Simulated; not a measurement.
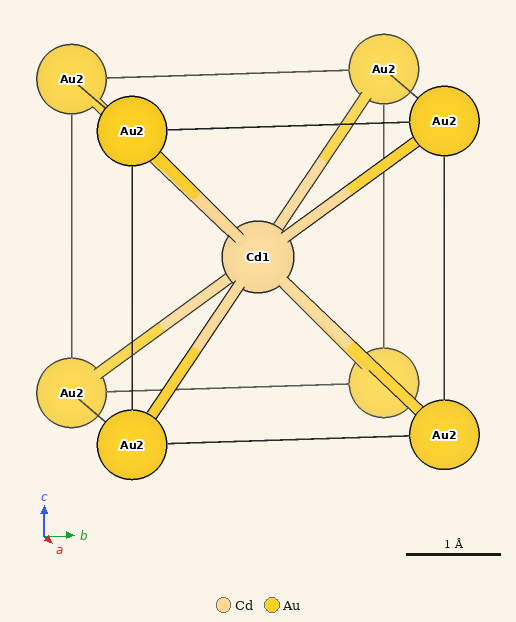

Figure 1. The structure (ball-and-stick view of the cell of the calculation, seen slightly off an axis; atoms are numbered from 1 in the order of the input). Near neighbours in the crystal (not all of them lie inside the picture): Cd has 8 Au at 2.93 Å; Au has 8 Cd at 2.93 Å.

## CdAu: band-structure calculation

CdAu (Pm-3m, 2 atoms in the cell), computed with DFT HSE06, scalar-relativistic, plane waves, PAW, no spin polarisation (unnamed code).

The structure derives from an entry of the Crystallography Open Database. Figures and captions count atoms from 1; the log counts them from 0 in places.

## Input file
```yaml
crystal:
  lattice:
    - [3.3882489958, 0.0, 0.0]
    - [0.0, 3.3882489958, 0.0]
    - [0.0, 0.0, 3.3882489958]
  atoms:
    - { symbol: Cd, position: [0.5, 0.5, 0.5] }
    - { symbol: Au, position: [0.0, 0.0, 0.0] }
basis:
  ecutwfc: 420
kpoints:
  mp_grid: { grid: [8, 8, 8] }
  band_path:
    path:
      - [[0.0, 0.0, 0.0], [0.0, 0.5, 0.0], [0.5, 0.5, 0.0], [0.0, 0.0, 0.0], [0.5, 0.5, 0.5], [0.0, 0.5, 0.0]]
      - [[0.5, 0.5, 0.5], [0.5, 0.5, 0.0]]
    npoints: 4
hamiltonian:
  xc: hse06
scf:
  occupations: { method: gaussian, width: 0.1 }
output:
  forces: true
  stress: true
  eigenvalues: true
  populations: true
  dos: { projected: true, de: 0.02 }
  bader: false
  write_density: true
  write_potential: true
  elf: true
  volumetric_format: npy
```

Machine: 2 threads of Arm Neoverse V2, 24 GiB of memory available, shared host.

Launched with:
```bash
dft run input.yaml --threads 2 --pin off --max-ram 5120MiB --backend cpu --events-out ev --progress --plain --runs-dir out
```

## The program's output
```
Warning: output.stress: scf.convergence.dr2_threshold = 1e-7 eV (the SCF's general default) is looser than the 2e-10 eV advised for a printed stress (1e-10 eV for each atom of the cell: 2). What an SCF threshold leaves in a stress goes as its square root, and in the free energy as the threshold itself, and one threshold admits the most on a small cell: of the crystals measured, under no hybrid functional and no lock of the moments, on runs that ended without the residual-converged pass, on stresses that held no estimate of that error, the worst erred by over 100 MPa in a component at 1e-7 eV an atom and by under 5 at 1e-10. Set scf.convergence.dr2_threshold to 2e-10 eV or tighter. The threshold is an SCF's pass mark: one that does not reach it within its budget of iterations ends unconverged, or closes short of it on a stop that the run arms, and scf.convergence.dr2_threshold's page says what that costs each kind of run
Warning: output.stress: scf.exx.energy_threshold = 1e-6 eV is looser than the 2e-8 eV advised for a stress under a hybrid functional (1e-8 eV for each atom of the cell: 2). Every SCF of the exchange loop can meet its threshold on dr2 while the loop round them stops early: no threshold on dr2 bounds what that leaves in the stress. Set scf.exx.energy_threshold to 2e-8 eV or tighter. The threshold is the loop's pass mark: a loop that does not reach it within its budget of cycles ends unconverged, and scf.exx.energy_threshold's page has the law
Engine: dft, aarch64-unknown-linux-gnu
Pseudopotentials: kind: paw
Pseudopotential: Cd, paw, valence charge 20, recommended cutoff 420 eV (normal), Cd.paw
Pseudopotential: Au, paw, valence charge 19, recommended cutoff 420 eV (normal), Au.paw
Functional definition: HSE06
  parameter a = 0.25
  parameter omega = 0.11/bohr
  exchange = pbe_x - a*pbe_x_sr(omega) + a*exact_x_sr(omega)
  correlation = pbe_c
Crystal: 2 atoms, lattice volume = 38.898 Å³
Basis set: ecut = 420 eV, 751 PW (Γ), exchange–correlation on 48×48×48 points (8 copies of the dense FFT grid, shifted against one another)
Bands: 24, of which v1, the nominal top of the filled ones, is band 20 counted from 1 (19 counted from 0)
Symmetry: 48 space group operations
Space group: Pm-3m (ITA 221), of the structure as read, at distance tolerance 3.4e-5 Å
k-points: 35 of 512
Non-local potential: Cd, projectors of the file, l = 0: 3, l = 1: 2, l = 2: 2, l = 3: 1
Non-local potential: Au, projectors of the file, l = 0: 3, l = 1: 2, l = 2: 2, l = 3: 1
PAW form: soft (Blöchl's): semilocal exchange-correlation on the pseudo side does not see the compensation charge
PAW frozen core: Cd, regenerated for the run's functional, and the local potential with it (the file was generated under x = pbe(κ = 0.804, μ = 0.2195149727645171), c = pbe(β = 0.06672455060314922))
PAW frozen core: Au, regenerated for the run's functional, and the local potential with it (the file was generated under x = pbe(κ = 0.804, μ = 0.2195149727645171), c = pbe(β = 0.06672455060314922))
PAW one-centre angular grid: Cd, 590 points (default); XC on 64 Gauss nodes
PAW one-centre angular grid: Au, 590 points (default); XC on 64 Gauss nodes
Initial density: superposition of atomic densities (neutral atoms: chi_scale 0, normalization atom), corrected by the library's trained network
Initial wavefunctions: pseudopotential atomic-orbital guess
Functional: x = pbe(κ = 0.804, μ = 0.2195149727645171), c = pbe(β = 0.06672455060314922), warm-up for x = pbe(κ = 0.804, μ = 0.2195149727645171) + 0.25 (exact − pbe) at short range (hse, ω = 0.20786987370883472 Å⁻¹), c = pbe(β = 0.06672455060314922); HSE06 as pw.x's `hse` composes it (authors' and Libxc's form: `xc: wpbeh`)
SCF iter   1: F=—  HF=-21404.146276 eV  |F-HF|=—  |Δ(HF+E_count)|=         —  Δρ=2.61e-3  dr2=1.61e-3  ethr=1.77e-3  ⟨swp⟩=7.9  Hψ=3463  notcnv=0
preconditioner: auto → none  [insulator: Δε(μ)=0.247 eV  Ē_g=12.438 eV  σ=0.100 eV  W_gap=0.92  n_scr=18 (ndim 8)  ℏωp=28.6 eV  f_vac=0.000  D(μ)=0.20/eV (n_scr^D=0)]
SCF iter   2: F=—  HF=-21404.146200 eV  |F-HF|=—  |Δ(HF+E_count)|=   7.64e-5  Δρ=1.21e-3  dr2=5.88e-4  ethr=4.12e-6  ⟨swp⟩=3.3  Hψ=2091  notcnv=0  defer=3
SCF iter   3: F=—  HF=-21404.146093 eV  |F-HF|=—  |Δ(HF+E_count)|=   1.07e-4  Δρ=5.94e-4  dr2=6.27e-5  ethr=1.51e-6  ⟨swp⟩=3.1  Hψ=1732  notcnv=0  defer=1
SCF iter   4: F=—  HF=-21404.146102 eV  |F-HF|=—  |Δ(HF+E_count)|=   8.89e-6  Δρ=2.17e-4  dr2=8.24e-6  ethr=1.61e-7  ⟨swp⟩=3.0  Hψ=1674  notcnv=0  defer=1
iter 5 solved again at ethr=5.05e-10 eV; its pass at ethr=2.11e-8 eV (dr2=1.97e-7 eV) is discarded
SCF iter   5: F=—  HF=-21404.146102 eV  |F-HF|=—  |Δ(HF+E_count)|=   1.63e-8  Δρ=3.81e-5  dr2=1.97e-7  ethr=5.05e-10  ⟨swp⟩=2.0  Hψ=3326  notcnv=0  defer=1
SCF iter   6: F=—  HF=-21404.146102 eV  |F-HF|=—  |Δ(HF+E_count)|=   2.14e-7  Δρ=3.01e-6  dr2=1.47e-9  ethr=5.05e-10  ⟨swp⟩=3.0  Hψ=1799  notcnv=0
SCF iter   7: F=-21404.146102 eV  HF=-21404.146102 eV  |F-HF|=1.82e-11  |Δ(HF+E_count)|=  2.07e-10  Δρ=5.21e-7  dr2=3.92e-11  ethr=3.77e-12  ⟨swp⟩=3.1  Hψ=1769  notcnv=0
SCF 1 converged in 7 iterations: F = -21404.146102 eV  dr2 = 3.92e-11
  greatest PAW one-centre occupation: 1.000 electrons in one spin orbital (limit 2), on the Au atom at site 1 (counted from 0), in its partial waves of l = 0
Initial density: handed on by an earlier stage of this run
Initial wavefunctions: those handed on with the density
Functional: x = pbe(κ = 0.804, μ = 0.2195149727645171) + 0.25 (exact − pbe) at short range (hse, ω = 0.20786987370883472 Å⁻¹), c = pbe(β = 0.06672455060314922); HSE06 as pw.x's `hse` composes it (authors' and Libxc's form: `xc: wpbeh`)
Exchange kernel: α = 0.2500, screened, ω = 0.2079 Å⁻¹, Wigner–Seitz truncation, v(0) = 1046.9113 eV·Å³, q-mesh 8×8×8, nearest image of the exchange supercell L = 27.11 Å, pair-density grid 18×18×18, without the augmentation charges, whose exchange is taken in its separable form by FFT convolution over the k-point mesh (sized by the pseudopotential files, 24×24×24 at the most), smooth part of the exact exchange by density-matrix convolution
Frozen-core exchange: fock
iter 1 solved again at ethr=1.52e-4 eV; its pass at ethr=1.00e-1 eV (dr2=5.92e-2 eV) is discarded
SCF iter   1: F=—  HF=-21410.811083 eV  |F-HF|=—  |Δ(HF+E_count)|=         —  Δρ=1.17e-2  dr2=6.44e-2  ethr=1.52e-4  ⟨swp⟩=3.2  Hψ=3473  notcnv=0
preconditioner: auto → none  [insulator: Δε(μ)=0.400 eV  Ē_g=14.448 eV  σ=0.100 eV  W_gap=0.96  n_scr=18 (ndim 8)  ℏωp=28.6 eV  f_vac=0.000  D(μ)=0.12/eV (n_scr^D=0)]
SCF iter   2: F=—  HF=-21410.793376 eV  |F-HF|=—  |Δ(HF+E_count)|=   1.77e-2  Δρ=5.20e-3  dr2=9.48e-3  ethr=1.50e-4  ⟨swp⟩=3.1  Hψ=1934  notcnv=0
SCF iter   3: F=—  HF=-21410.791020 eV  |F-HF|=—  |Δ(HF+E_count)|=   2.36e-3  Δρ=1.86e-3  dr2=1.16e-3  ethr=2.28e-5  ⟨swp⟩=3.0  Hψ=1739  notcnv=0
SCF iter   4: F=—  HF=-21410.798142 eV  |F-HF|=—  |Δ(HF+E_count)|=   7.12e-3  Δρ=1.38e-3  dr2=5.71e-4  ethr=9.57e-7  ⟨swp⟩=4.0  Hψ=2315  notcnv=0
SCF iter   5: F=—  HF=-21410.797972 eV  |F-HF|=—  |Δ(HF+E_count)|=   1.70e-4  Δρ=1.49e-4  dr2=9.53e-6  ethr=9.57e-7  ⟨swp⟩=3.0  Hψ=1914  notcnv=0
SCF iter   6: F=-21410.798031 eV  HF=-21410.798033 eV  |F-HF|=2.02e-6  |Δ(HF+E_count)|=   6.11e-5  Δρ=1.03e-4  dr2=2.71e-6  ethr=1.13e-8  ⟨swp⟩=4.0  Hψ=2410  notcnv=0
SCF 2 stopped early in 6 iterations: F = -21410.798031 eV  dr2 = 2.71e-6
  greatest PAW one-centre occupation: 1.005 electrons in one spin orbital (limit 2), on the Au atom at site 1 (counted from 0), in its partial waves of l = 0
hybrid outer 1: dexx = +7.767e-3 eV, tail = 4.86e-5 eV
Exchange kernel: α = 0.2500, screened, ω = 0.2079 Å⁻¹, Wigner–Seitz truncation, v(0) = 1046.9113 eV·Å³, q-mesh 8×8×8, nearest image of the exchange supercell L = 27.11 Å, pair-density grid 18×18×18, without the augmentation charges, whose exchange is taken in its separable form by FFT convolution over the k-point mesh (sized by the pseudopotential files, 24×24×24 at the most), smooth part of the exact exchange by density-matrix convolution
Frozen-core exchange: fock
SCF iter   1: F=—  HF=-21410.798194 eV  |F-HF|=—  |Δ(HF+E_count)|=         —  Δρ=1.28e-4  dr2=6.06e-6  ethr=6.23e-7  ⟨swp⟩=3.7  Hψ=1984  notcnv=0
preconditioner: auto → none  [insulator: Δε(μ)=0.373 eV  Ē_g=14.359 eV  σ=0.100 eV  W_gap=0.96  n_scr=18 (ndim 8)  ℏωp=28.6 eV  f_vac=0.000  D(μ)=0.12/eV (n_scr^D=0)]
SCF iter   2: F=—  HF=-21410.798193 eV  |F-HF|=—  |Δ(HF+E_count)|=   1.28e-6  Δρ=2.43e-5  dr2=1.15e-7  ethr=1.48e-8  ⟨swp⟩=3.0  Hψ=1854  notcnv=0
SCF iter   3: F=—  HF=-21410.798193 eV  |F-HF|=—  |Δ(HF+E_count)|=   2.73e-7  Δρ=1.37e-5  dr2=4.47e-8  ethr=2.29e-10  ⟨swp⟩=4.1  Hψ=2282  notcnv=0
SCF iter   4: F=-21410.798193 eV  HF=-21410.798193 eV  |F-HF|=1.88e-9  |Δ(HF+E_count)|=   1.18e-8  Δρ=2.72e-6  dr2=2.21e-9  ethr=1.09e-10  ⟨swp⟩=3.0  Hψ=1723  notcnv=0
SCF 3 converged in 4 iterations: F = -21410.798193 eV  dr2 = 2.21e-9
  Residual-converged pass: ⟨swp⟩=2.5  Hψ=1537  notcnv=0  max |occ|·‖R‖ = 2.4e-6 eV (tolerance 2.4e-6 eV)  dr2=2.17e-9  dr2_onsite=4.88e-10  max |Δocc| = 2.5e-14
```

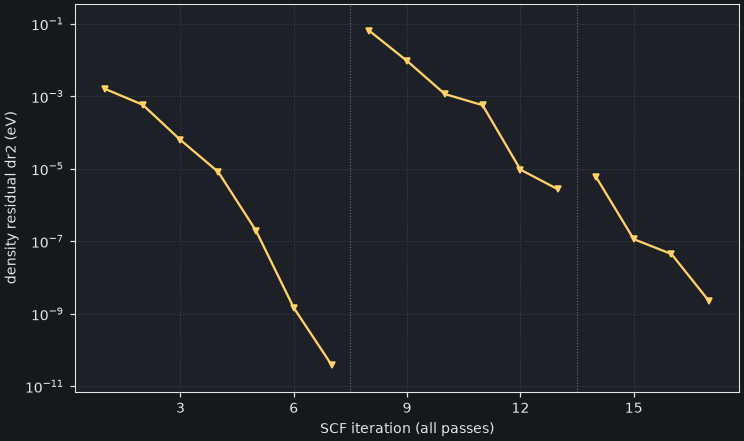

Figure 2. Convergence of the self-consistent field: density residual dr2 against the SCF iteration. The run starts with a semilocal functional; after that each stretch between dotted lines is one SCF of the hybrid functional between two exact rebuilds of the exchange operator by the outer loop. Early passes are stopped at a loose threshold. The passes take 7, 6 and 4 iterations.

```
hybrid outer 2: dexx = +4.383e-7 eV, tail = 3.16e-8 eV, Δε = 3.98e-3 eV (about 1.18e-4 eV left of the loop's levels)
NSCF: frozen V_eff on 26 k-points
hybrid SCF converged: 2 outer / 10 inner (+7 warm-up), last move |dexx| = 4.38e-7 eV, tail = 3.16e-8 eV
Stability not checked: this state was not tested for a lower state beside it, because the functional holds exact exchange (a hybrid, or Hartree-Fock), whose exchange loop this test does not read (fock_operator; see scf.lower_state_search)
Free energy (F): -21410.798193 eV
Frozen-core exchange: fock
Harris-Foulkes:  -21410.798193 eV  (|F-HF|=1.88e-9)
Internal energy: -21410.797595 eV  (E = F + TS)
E sigma→0 (E₀):  -21410.797894 eV
Entropy (-TS):   -0.000598 eV (-0.299 meV/atom)
Fermi energy:    16.820708 eV
--- Per-component energies (eV) ---
  E_band       = -719.751598
  E_kinetic    = 1110.845873
  E_local      = -4656.282733  (includes V_loc(G=0)·N_el)
  E_nonlocal   = 108.856608
  E_hartree    = 2113.160719
  E_xc         = -323.046830
  E_vxc        = -393.425211  (∫ρ·V_xc dr)
  E_exx        = -158.994355  (= α·E_x^exact, valence–valence)
  E_paw        = -13719.608642  (= ΣΔE_a)
  E_vpaw       = -798.082285  (= ΣTr[D̂ρ^β])
  E_aug_tail   = 0.001455  (compensation charges beyond the density's cutoff)
  E_ewald      = -5883.222640
  E_core_change = -2.507048  (= ΣΔE_core)
  E_smearing   = -0.000598  (= −TS)
  E_closure    = -0.000002  (closes the sum)
  Σ components = -21410.798193   (vs F -21410.798193, Δ=0.00e0)
--- Forces (eV/Å), atoms counted from 1 ---
  atom   1  Cd     0.00000000    -0.00000000    -0.00000000
  atom   2  Au     0.00000000     0.00000000     0.00000000
  max |Σ_I F_I| component: 7.89e-30 eV/Å
--- Stress (GPa, compression-positive) ---
       -2.227725       0.000000       0.000000
        0.000000      -2.227725      -0.000000
        0.000000       0.000000      -2.227725
  P = ⅓ Tr σ = -2.2277 GPa (-22.277 kbar)
--- Band table (eV; the first three rows and the last of 35) ---
  k-point 0: bands = ["-93.3906", "-91.4006", "-51.1077", "-51.1077", "-51.1077", "-43.5805", "-43.5805", "-43.5805", "5.9683", "5.9683", "6.6284", "6.6284", "6.6284", "6.6705", "10.9747", "10.9747", "12.3699", "12.3699", "12.3699", "22.2666", "22.2666", "22.2666", "25.7707", "29.1131"]
  k-point 1: bands = ["-93.3906", "-91.4006", "-51.1087", "-51.1075", "-51.1075", "-43.5830", "-43.5803", "-43.5803", "5.9995", "6.0463", "6.6125", "6.6125", "6.6463", "6.9460", "10.9423", "11.0526", "12.2175", "12.2175", "12.3421", "20.4297", "22.7509", "22.7509", "26.6909", "29.0313"]
  k-point 2: bands = ["-93.3905", "-91.4005", "-51.1111", "-51.1071", "-51.1071", "-43.5891", "-43.5797", "-43.5797", "6.0770", "6.2302", "6.5747", "6.5747", "6.6904", "7.7473", "10.8620", "11.2595", "11.8798", "11.8798", "12.2742", "17.5906", "24.0746", "24.0746", "27.1867", "28.8163"]
  k-point 34: bands = ["-93.3900", "-91.3997", "-51.1133", "-51.1133", "-51.1133", "-43.5976", "-43.5976", "-43.5976", "6.2095", "6.2095", "6.2095", "6.9982", "6.9982", "10.3841", "10.3841", "10.3841", "12.7731", "12.7731", "19.4627", "19.7602", "21.1188", "21.1188", "21.1188", "22.5823"]
--- Löwdin populations: 2 sites ---
  site symbol       q [e]
     0     Cd     19.1862
     1     Au     19.1895
  spilling = 0.016008 (of n_electrons = 39.000000)
```

## File populations.tsv
```
# site	symbol	l	j	q
# orbitals = lowdin
# n_electrons = 39.000000
# spilling = 0.016008
0	Cd	0_4S	-	1.998042
0	Cd	0_5S	-	1.208361
0	Cd	1_4P	-	5.999404
0	Cd	2_4D	-	9.980376
1	Au	0_5S	-	1.997628
1	Au	0_6S	-	1.337166
1	Au	1_5P	-	5.998792
1	Au	2_5D	-	9.855918
```

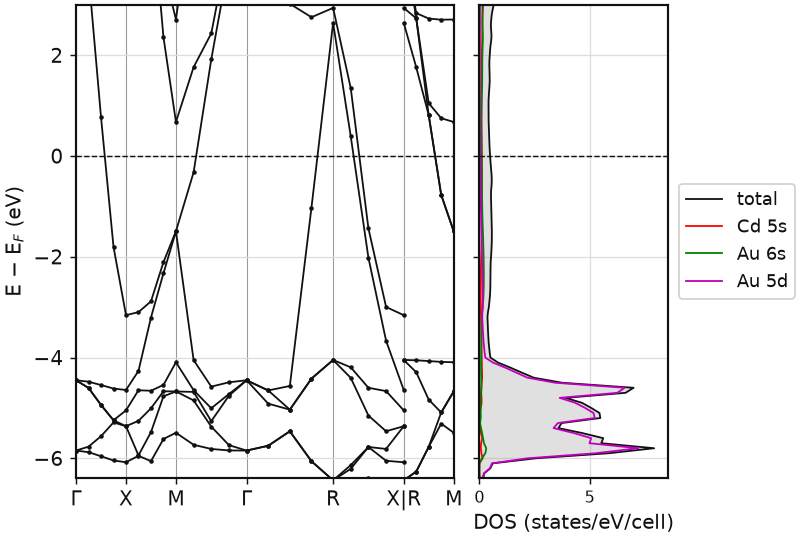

Figure 3. Band structure along Γ–X–M–Γ–R–X|R–M and density of states (projected on Löwdin-orthogonalised atomic shells), with energies from the Fermi level. Bands cross the Fermi level: a metal at this level of theory.

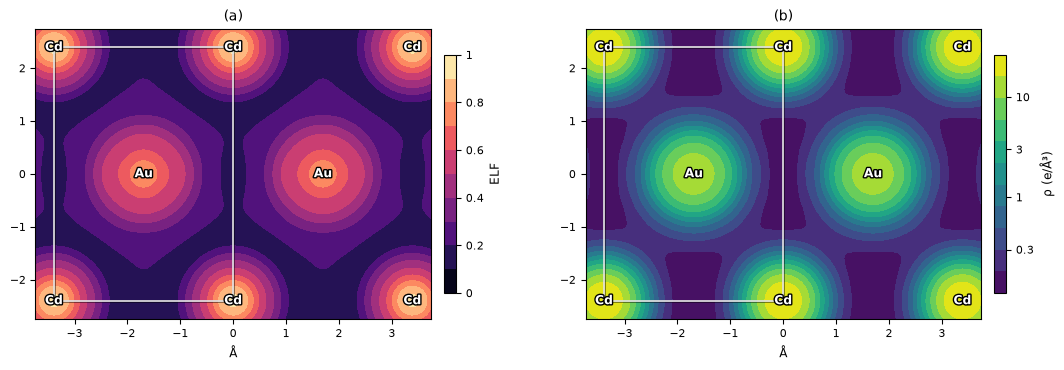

Figure 4. (a) ELF; (b) valence pseudo-density on the (110) plane of the conventional cell. The plane passes through Cd and Au nuclei. Cd–Au (2.93 Å): ρ is about 0.23 e/Å³ halfway; the ELF is about 0.20 at the midpoint; no localised pair between them. Away from the nuclei the density in this plane falls to 0.11 e/Å³ at its lowest. The strong features right at Cd and Au lie inside the PAW spheres (semicore, d or f shells) and say nothing about bonding. In a PAW calculation such maps are meaningful between the atoms, not at the nuclei.

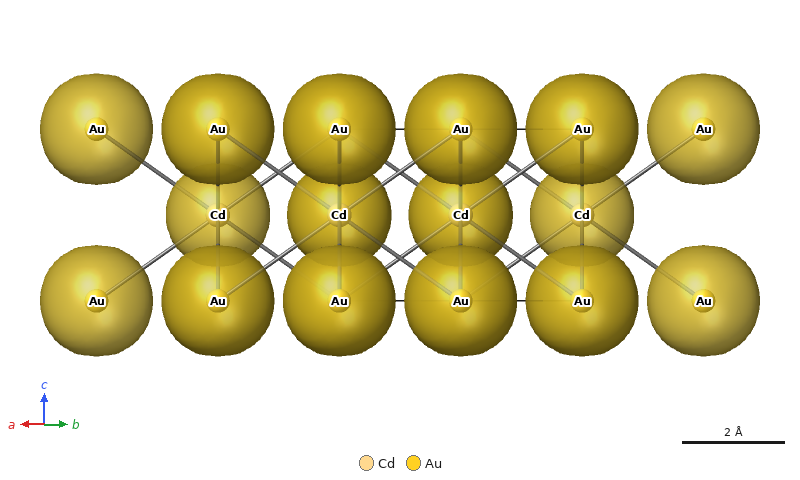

Figure 5. Isosurface of the valence electron density at 0.5 e/Å³ (yellow), seen along [110]. Sticks mark near contacts. The outline is the cell set on symmetry axes. At this value the density breaks into separate islands; it holds about 85 % of the electrons treated as valence (semicore included). It is pinched off along the Cd–Au (2.93 Å) contacts. On the grid the lowest density along these lines, outside the cores, is 0.22 e/Å³ (Cd–Au, 2.93 Å).

## Summary

- outcome: converged
- space group (tolerance 0.01 Å): Pm-3m (221)
- electrons treated: 39
- free energy: −21410.7982 eV
- Fermi energy: 16.821 eV
- gap on the k-point mesh: none (metallic)
- pressure: −2.23 GPa
- largest force (length of the vector): under 0.001 eV/Å
- wall time: 6.1 min (CPU time 12 min)
- peak memory: 3.3 GiB

Warnings of the run: the exchange loop's threshold is looser than advised for the stress; the SCF threshold is looser than advised for the printed stress. Spin–orbit coupling is left out, which matters for Au.
